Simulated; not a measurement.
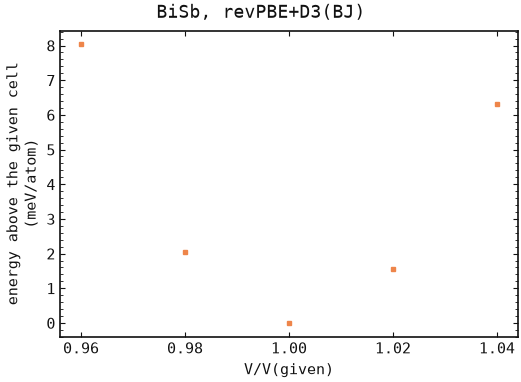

The picture above shows the energy above the given cell against V/V(given) for BiSb, space group R3m (No. 160).

Cell as given: a = 4.550 Å, b = 4.550 Å, c = 4.550 Å, α = 57.98°, β = 57.98°, γ = 57.98°; 2 atoms.

How it was computed, with an electronic-structure code: plane-wave density functional theory, PAW datasets, Gaussian smearing 0.05 eV: equation of state, the given zero-pressure cell scaled in volume with shape and atoms relaxed. Level: revPBE with D3(BJ), no spin polarisation. The state reached is without moments.

- exact exchange fraction: 0
- fraction rule: fixed
- exchange screening: 0 1/Å
- wave cutoff: 420 eV
- k mesh: 6×6×6

V(given) is 31.75 Å³/atom.

Where is the energy above the given cell lowest, and are there other minima?

The lowest computed point is at V/V(given) 1.00 (0.00 meV/atom), and no other minimum shows.

What does the calculation give for the bulk modulus?

44.8 GPa.

Keep in mind: a gap on the mesh alone may be smaller or close between its points; no spin-orbit coupling, which matters for these elements.

The computed values:

```
V/V(given)  energy above the given cell (meV/atom)
      0.96                                    8.03
      0.98                                    2.06
      1.00                                    0.00
      1.02                                    1.56
      1.04                                    6.30
```

Time and hardware: 5 of the runs behind this (inputs of 2 atoms) took 4.9 to 5.8 s of wall time each (median 5.6 s), on 4 threads of Arm Neoverse V1. Launch command: `dft run input.yaml --threads 4 --pin off --max-ram 8192MiB --backend cpu --events-out ev --progress --plain --runs-dir out`. The hosts were shared, and the program was a development build.
